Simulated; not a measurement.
**Single-point calculation of CH$_{4}$**

- system: CH$_{4}$
- method: RKS B3LYP-D4/def2-TZVPP

The geometry comes from this level: PBE0-D4/def2-TZVP.

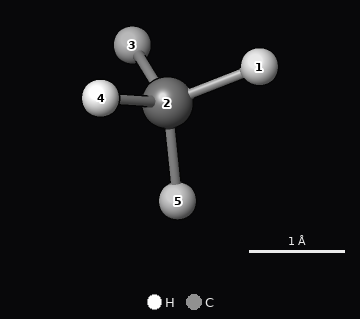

**Figure 1.** The structure (ball-and-stick view, seen at an oblique angle; atoms are numbered from 1 in the order of the input). Bond lengths as drawn: C–H 1.09 Å.

**Input file**
```yaml
crystal:
  periodic: [false, false, false]
  atoms:
    - {symbol: H, position_ang: [1.132734, 0.250000, 1.006345]}
    - {symbol: C, position_ang: [0.582042, -0.457245, 1.625714]}
    - {symbol: H, position_ang: [1.237716, -0.845123, 2.404630]}
    - {symbol: H, position_ang: [0.225776, -1.280680, 1.007570]}
    - {symbol: H, position_ang: [-0.268058, 0.046826, 2.084310]}
basis:
  gaussian: {orbitals: def2-TZVPP}
hamiltonian: {xc: {name: B3LYP}, dispersion: d4}
```

Run on 4 threads of Intel Xeon @ 2.50GHz, 180 GiB of memory available, shared host.

Launched with:
```bash
dft run in.yaml --threads 4 --pin off --events-out ev --progress --plain --max-ram 9574MiB
```

**Log**
```
Functional definition: B3LYP
  name "B3LYP"
  cite "Stephens, Devlin, Chabalowski & Frisch, J. Phys. Chem. 98, 11623 (1994) doi:10.1021/j100096a001"
  cite "Becke, Phys. Rev. A 38, 3098 (1988) doi:10.1103/PhysRevA.38.3098"
  cite "Lee, Yang & Parr, Phys. Rev. B 37, 785 (1988) doi:10.1103/PhysRevB.37.785"
  cite "Vosko, Wilk & Nusair, Can. J. Phys. 58, 1200 (1980) doi:10.1139/p80-159"
  parameter a0 = 0.2
  parameter ax = 0.72
  parameter ac = 0.81
  exchange = (1 - a0 - ax)*slater_x + ax*b88_x + a0*exact_x
  correlation = (1 - ac)*vwn_rpa_c + ac*lyp_c
416 factors; their error is unknown
mean field evaluation 1: about -1097.5686 eV, gradient 5.0e1 eV
mean field evaluation 2: about -1095.4574 eV, gradient 5.4e1 eV
mean field evaluation 4: about -1103.1343 eV, gradient 6.4e-2 eV
mean field evaluation 8: about -1103.1254 eV, gradient 5.1e-4 eV
mean field -1103.12536696 eV, -40.5391095106 hartree, gradient 2.4e-5 eV, S^2 0.000000; 0 other end points of the search recorded, 0 dependent functions left out
reference -1103.12555268 eV, -40.5391163356 hartree; 5, 5 occupied and 82, 82 virtual orbitals, 416 factors
Total energy: -1103.16336380 eV, -40.5405058685 hartree
```

**Summary**

- outcome: converged
- total energy: −1103.1634 eV
- mean-field energy: −1103.1256 eV
- dispersion energy: −0.0378 eV
- SCF solution under orbital rotations: stable
- wall time: 0.61 s (CPU time 1.4 s)
- peak memory: 0.51 GiB
